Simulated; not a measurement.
# How the atoms sit in CdCu₂SnS₄

CdCu₂SnS₄ in the tetragonal space group I4̄2m; a = 5.556 Å and c = 10.854 Å. The picture shows the structure after relaxing cell and atoms with PBE with D3(BJ) dispersion.

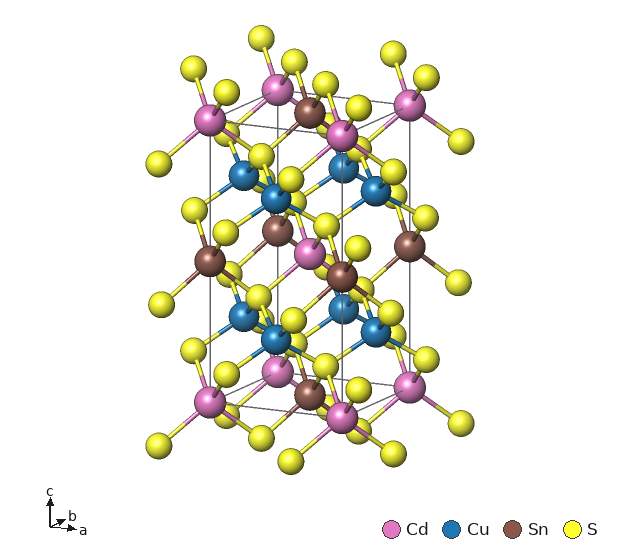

The frame is the conventional cell. Atoms beyond the cell are drawn where they complete the neighbours of those inside.

## Read from the plot

1. By how many S atoms is Cd surrounded, and in which shape?
2. How many S atoms surround each Cu, and how are they arranged?
3. How many S atoms surround each Sn, and how are they arranged?
4. And seen from S: to which atoms is it bound?

## Answers

1. Four S, at the corners of a tetrahedron, 2.53 Å away.
2. Four S, at the corners of a distorted tetrahedron, 2.29 Å away.
3. Four S, at the corners of a tetrahedron, 2.45 Å away.
4. To one Cd, two Cu and one Sn.

Whether CdCu₂SnS₄ takes this structure at room conditions isn't tested here.

Cost of the run (cell relaxation, PBE+D3(BJ), CdCu2SnS4, 8 atoms, k-mesh 8×8×8, cutoff 420 eV): 76 s of wall time on 4 threads of Arm Neoverse V2, shared host.
